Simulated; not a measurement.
## BiPbIO2: single-point calculation

The run: single-point calculation of BiPbIO2 (5 atoms in the cell). Method and program: DFT, PBE, dispersion d3bj, plane waves, PAW, no spin polarisation.

The structure derives from a Materials Project entry.

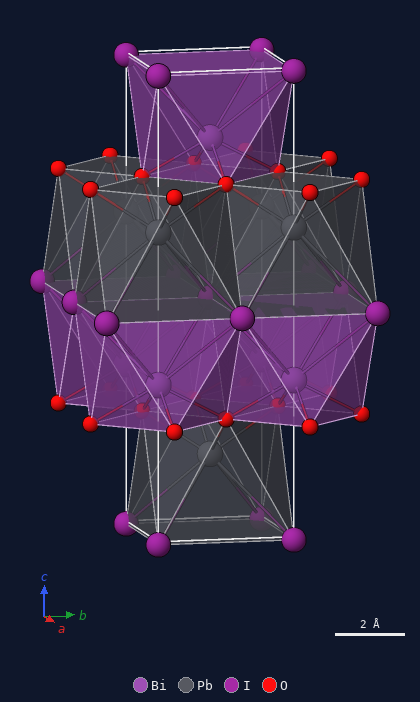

Fig. 1: The input geometry (polyhedral view of the cell 2 times as large as that of the calculation, set on its symmetry axes, seen slightly off an axis; polyhedra are completed across the faces of the cell).

The input:
```yaml
crystal:
  lattice:
    - [-2.036731, 2.036731, 6.94164]
    - [2.036731, -2.036731, 6.94164]
    - [2.036731, 2.036731, -6.94164]
  atoms:
    - { symbol: Bi, position: [0.334222, 0.334222, 0.0] }
    - { symbol: Pb, position: [0.659568, 0.659568, 0.0] }
    - { symbol: I, position: [0.993347, 0.993347, 0.0] }
    - { symbol: O, position: [0.756431, 0.256431, 0.5] }
    - { symbol: O, position: [0.256431, 0.756431, 0.5] }
basis:
  ecutwfc: 420
kpoints:
  mp_grid: { grid: [6, 6, 6] }
hamiltonian:
  xc: pbe
  dispersion: d3bj
scf:
  occupations: { method: gaussian, width: 0.1 }
output:
  forces: true
  stress: true
  eigenvalues: true
```

Run on 1 thread of Arm Neoverse V1, 24 GiB of memory available, shared host.

Run as:
```bash
dft run input.yaml --threads 1 --pin off --max-ram 2560MiB --backend cpu --events-out ev --progress --plain --runs-dir out
```

What the program printed:
```
basis.fft_grid_basis auto: the FFT boxes are laid along the combinations [[1, 0, 1], [0, 1, 1], [0, 0, 1]] of the cell's own vectors, 4.073, 4.073 and 7.516 Å long. The dense box has 30×30×54 points. Along the cell's own vectors, as sized, it would have 54×54×54, 3.24 times as many. Of the 8 symmetry operations that the crystal satisfies within crystal.symmetry.tolerance (time reversal apart; of a slab, those that keep its plane) the dense box along the cell's own vectors carries 8, and the one as laid loses 6 of those. basis.fft_grid_basis: typed keeps the cell's own vectors: state it where this run's energies or levels are differenced outside the engine with another run's, or held beside a run that keeps those vectors.
Engine: dft, aarch64-unknown-linux-gnu
Pseudopotentials: kind: paw
Pseudopotential: Bi, paw, valence charge 15, recommended cutoff 420 eV (normal), Bi.paw
Pseudopotential: Pb, paw, valence charge 14, recommended cutoff 420 eV (normal), Pb.paw
Pseudopotential: I, paw, valence charge 17, recommended cutoff 420 eV (normal), I.paw
Pseudopotential: O, paw, valence charge 6, recommended cutoff 420 eV (normal), O.paw
Functional definition: PBE
  parameter kappa = 0.804
  parameter beta = 0.06672455060314922
  exchange = pbe_x(kappa = kappa, mu = beta*pi^2/3)
  correlation = pbe_c(beta = beta)
Crystal: 5 atoms, lattice volume = 115.183 Å³
Basis set: ecut = 420 eV, 2251 PW (Γ), FFT grids on a1+a3, a2+a3, a3, exchange–correlation on 60×60×108 points (8 copies of the dense FFT grid, shifted against one another)
Bands: 35, of which v1, the nominal top of the filled ones, is band 29 counted from 1 (28 counted from 0)
Symmetry: 8 space group operations
Space group: I4mm (ITA 107), of the structure as read, at distance tolerance 4.9e-5 Å
k-points: 30 of 216 (time reversal used)
Non-local potential: Bi, projectors of the file, l = 0: 2, l = 1: 2, l = 2: 2, l = 3: 2
Non-local potential: Pb, projectors of the file, l = 0: 2, l = 1: 2, l = 2: 2, l = 3: 2
Non-local potential: I, projectors of the file, l = 0: 2, l = 1: 2, l = 2: 2, l = 3: 2
Non-local potential: O, projectors of the file, l = 0: 2, l = 1: 2, l = 2: 1
PAW form: soft (Blöchl's): semilocal exchange-correlation on the pseudo side does not see the compensation charge
PAW one-centre angular grid: Bi, 590 points (default); XC on 64 Gauss nodes
PAW one-centre angular grid: Pb, 590 points (default); XC on 64 Gauss nodes
PAW one-centre angular grid: I, 590 points (default); XC on 64 Gauss nodes
PAW one-centre angular grid: O, 110 points (default); XC on 64 Gauss nodes
Initial density: superposition of atomic densities (neutral atoms: chi_scale 0, normalization atom), corrected by the library's trained network
Initial wavefunctions: pseudopotential atomic-orbital guess
Functional: x = pbe(κ = 0.804, μ = 0.2195149727645171), c = pbe(β = 0.06672455060314922)
SCF iter   1: F=—  HF=-32952.635096 eV  |F-HF|=—  |Δ(HF+E_count)|=         —  Δρ=1.47e-3  dr2=3.85e-3  ethr=1.77e-3  ⟨swp⟩=7.9  Hψ=4989  notcnv=0
preconditioner: auto → Resta (q_TF=auto, 2.433 Å⁻¹)  ε∞=3.3  [insulator: Δε(μ)=1.752 eV  Ē_g=15.871 eV  σ=0.100 eV  W_gap=1.00  n_scr=32 (ndim 8)  ℏωp=24.0 eV  f_vac=0.011  D(μ)=0.00/eV (n_scr^D=0)  ε∞_Penn≈3.3]
SCF iter   2: F=—  HF=-32952.634346 eV  |F-HF|=—  |Δ(HF+E_count)|=   7.50e-4  Δρ=8.43e-4  dr2=6.70e-4  ethr=6.64e-6  ⟨swp⟩=2.1  Hψ=2009  notcnv=0
SCF iter   3: F=—  HF=-32952.634550 eV  |F-HF|=—  |Δ(HF+E_count)|=   2.04e-4  Δρ=4.63e-4  dr2=2.63e-4  ethr=1.15e-6  ⟨swp⟩=2.0  Hψ=1568  notcnv=0
automatic band count: iteration 3 solves 34 bands in place of 35: the levels show a gap, and the empty bands left out lie too high to hold charge; the band table lists the bands solved (type scf.n_extra_bands for more)
SCF iter   4: F=—  HF=-32952.634596 eV  |F-HF|=—  |Δ(HF+E_count)|=   4.67e-5  Δρ=1.35e-4  dr2=2.30e-5  ethr=4.53e-7  ⟨swp⟩=2.0  Hψ=1281  notcnv=0
SCF iter   5: F=—  HF=-32952.634606 eV  |F-HF|=—  |Δ(HF+E_count)|=   1.01e-5  Δρ=3.86e-5  dr2=2.17e-6  ethr=3.96e-8  ⟨swp⟩=2.6  Hψ=1780  notcnv=0
SCF iter   6: F=—  HF=-32952.634608 eV  |F-HF|=—  |Δ(HF+E_count)|=   1.43e-6  Δρ=1.22e-5  dr2=2.01e-7  ethr=3.75e-9  ⟨swp⟩=2.0  Hψ=1415  notcnv=0
SCF iter   7: F=-32952.634608 eV  HF=-32952.634608 eV  |F-HF|=1.24e-8  |Δ(HF+E_count)|=   2.37e-7  Δρ=2.51e-6  dr2=8.75e-9  ethr=1.72e-10  ⟨swp⟩=9.1  Hψ=4808  notcnv=0
SCF 1 converged in 7 iterations: F = -32952.634608 eV  dr2 = 8.75e-9
  greatest PAW one-centre occupation: 0.999 electrons in one spin orbital (limit 2), on the I atom at site 2 (counted from 0), in its partial waves of l = 2
```

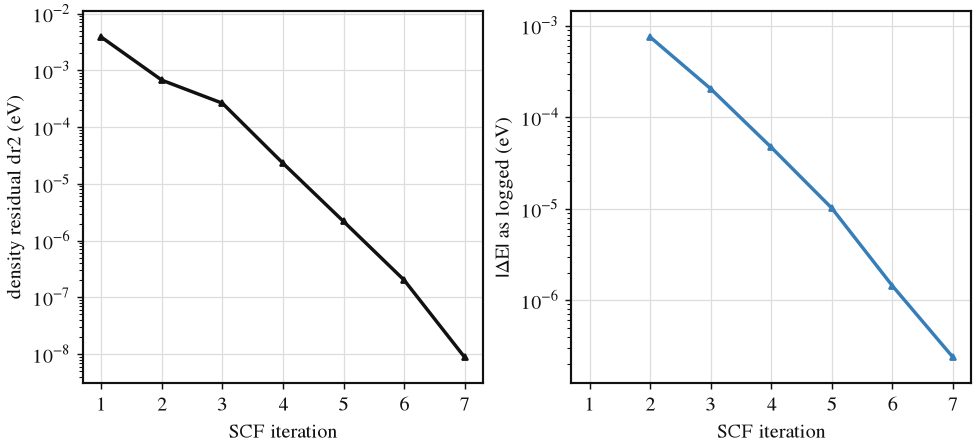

Fig. 2: Convergence of the self-consistent field: density residual dr2 and size of the energy change against the SCF iteration. The residual falls at every step.

```
SCF converged after 7 iterations
Free energy (F): -32952.634608 eV
Harris-Foulkes:  -32952.634608 eV  (|F-HF|=1.24e-8)
Internal energy: -32952.634608 eV  (E = F + TS)
E sigma→0 (E₀):  -32952.634608 eV
Fermi energy:    8.876461 eV
--- Per-component energies (eV) ---
  E_band       = -507.624721
  E_kinetic    = 1124.725852
  E_local      = -5192.300982  (includes V_loc(G=0)·N_el)
  E_nonlocal   = 919.935165
  E_hartree    = 2169.961435
  E_xc         = -648.245241
  E_vxc        = -593.899994  (∫ρ·V_xc dr)
  E_paw        = -26199.168338  (= ΣΔE_a)
  E_vpaw       = -1106.013369  (= ΣTr[D̂ρ^β])
  E_aug_tail   = 0.004590  (compensation charges beyond the density's cutoff)
  E_ewald      = -5126.121410
  E_disp       = -1.425677  (pairwise vdW)
  E_smearing   = -0.000000  (= −TS)
  E_closure    = 0.000000  (closes the sum)
  Σ components = -32952.634608   (vs F -32952.634608, Δ=0.00e0)
--- Forces (eV/Å), atoms counted from 1 ---
  atom   1  Bi     0.00000000    -0.00000000    -0.14012561
  atom   2  Pb    -0.00000000    -0.00000000     0.14118390
  atom   3  I      0.00000000     0.00000000    -0.06299199
  atom   4  O      0.00000000    -0.00000000     0.03098136
  atom   5  O     -0.00000000    -0.00000000     0.03098136
  max |Σ_I F_I| component: 2.90e-5 eV/Å
--- Stress (GPa, compression-positive) ---
       -1.952410       0.000000      -0.000000
        0.000000      -1.952410       0.000000
       -0.000000       0.000000      -1.697665
  P = ⅓ Tr σ = -1.8675 GPa (-18.675 kbar)
--- Band table (eV; the first three rows and the last of 30) ---
  k-point 0: bands = ["-35.6210", "-35.6162", "-35.6162", "-35.5994", "-35.5993", "-14.4188", "-14.3425", "-14.3215", "-14.3215", "-14.2517", "-9.9710", "-8.5949", "-7.4017", "-7.4017", "-7.3933", "-7.3785", "-6.8645", "-3.6600", "-0.9379", "2.0940", "3.7660", "3.7660", "6.4258", "6.4341", "6.4953", "6.4953", "7.4597", "7.4597", "7.5422", "9.7493", "12.4853", "13.1635", "13.1635", "14.0926"]
  k-point 1: bands = ["-35.6209", "-35.6163", "-35.6163", "-35.5994", "-35.5990", "-14.4008", "-14.3497", "-14.3246", "-14.3169", "-14.2567", "-9.7551", "-8.6982", "-7.4124", "-7.3903", "-7.3826", "-7.3473", "-6.9058", "-3.4787", "-1.1509", "1.6310", "3.4587", "4.3427", "5.7023", "5.7326", "6.7440", "6.7884", "7.1152", "7.3167", "7.7429", "10.7475", "11.9864", "12.6269", "12.6773", "13.6420"]
  k-point 2: bands = ["-35.6206", "-35.6164", "-35.6164", "-35.5996", "-35.5982", "-14.3867", "-14.3752", "-14.3174", "-14.2829", "-14.2672", "-9.2906", "-8.9245", "-7.4189", "-7.3923", "-7.3622", "-7.1794", "-6.9904", "-3.1278", "-1.8829", "1.0327", "3.6786", "4.6164", "4.8885", "5.9483", "6.5429", "6.5975", "7.0092", "7.0641", "7.3640", "10.4871", "11.0236", "12.8323", "13.1925", "13.7519"]
  k-point 29: bands = ["-35.6210", "-35.6162", "-35.6162", "-35.5994", "-35.5993", "-14.4188", "-14.3425", "-14.3215", "-14.3215", "-14.2517", "-9.9680", "-8.5949", "-7.4015", "-7.4015", "-7.3922", "-7.3785", "-6.8645", "-3.7523", "-0.6504", "1.7794", "3.7362", "3.7362", "6.4384", "6.5161", "6.5161", "6.6635", "7.5873", "7.5873", "7.5879", "9.8731", "11.9245", "12.3182", "12.3182", "14.1610"]
```

Results in brief:

```csv
quantity,value
outcome,converged
space group (tolerance 0.01 Å),I4mm (107)
electrons treated,58
free energy,−32952.6346 eV
Fermi energy,8.876 eV
gap on the k-point mesh,1.75 eV
pressure,−1.87 GPa
largest force (length of the vector),0.141 eV/Å
wall time,13 s
peak memory,0.4 GiB
```

Remarks:

These settings are looser than, or depart from, a standard set-up, so the numbers are not reference values for this system. The k-point mesh is coarse (a preliminary or cheap run), so energies and forces are approximate. Spin–orbit coupling is left out, which matters for Bi and Pb.
